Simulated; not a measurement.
# Direct or indirect: AgBr (Fm-3m)

```
CELL_PARAMETERS angstrom
0.00000 2.87015 2.87015
2.87015 0.00000 2.87015
2.87015 2.87015 0.00000
ATOMIC_POSITIONS crystal
Ag 0.00000 0.00000 0.00000
Br 0.50000 0.50000 0.50000
```

Method: PBE, independent particles, without spin-orbit coupling, line width 0.15 eV (Gaussian). The band structure gives a fundamental gap of 0.67 eV. The spectrum of vertical transitions near the edge:

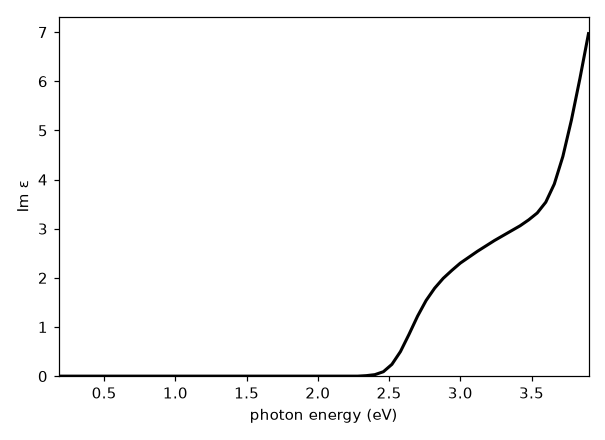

**Question.** Is the gap direct or indirect, and about where do vertical transitions set in?

**Answer.** Indirect, by the band path, whose least direct gap is 2.61 eV. The curves fit this: they stay near zero above 0.67 eV and rise only from about 2.6 eV, though a forbidden direct transition would look alike. Lines are broadened by 0.15 eV, which spreads the edge, and phonons, which would give weak absorption from the fundamental gap up, are left out.

Wall times of the underlying runs (PBE, AgBr, 2 atoms, k-mesh 7×7×7, cutoff 420 eV), all on 4 threads of Arm Neoverse V1, shared host:

| run | dense mesh | wall time |
| --- | --- | --- |
| SCF and bands | – | 0.79 s |
| SCF and optical response | 10×10×10 | 7.9 s |

[Logs are printed without paths, hosts, clocks, repeated set-up lines and the standing remarks that a program may print on its own settings, such as how far it seeks lower states.]
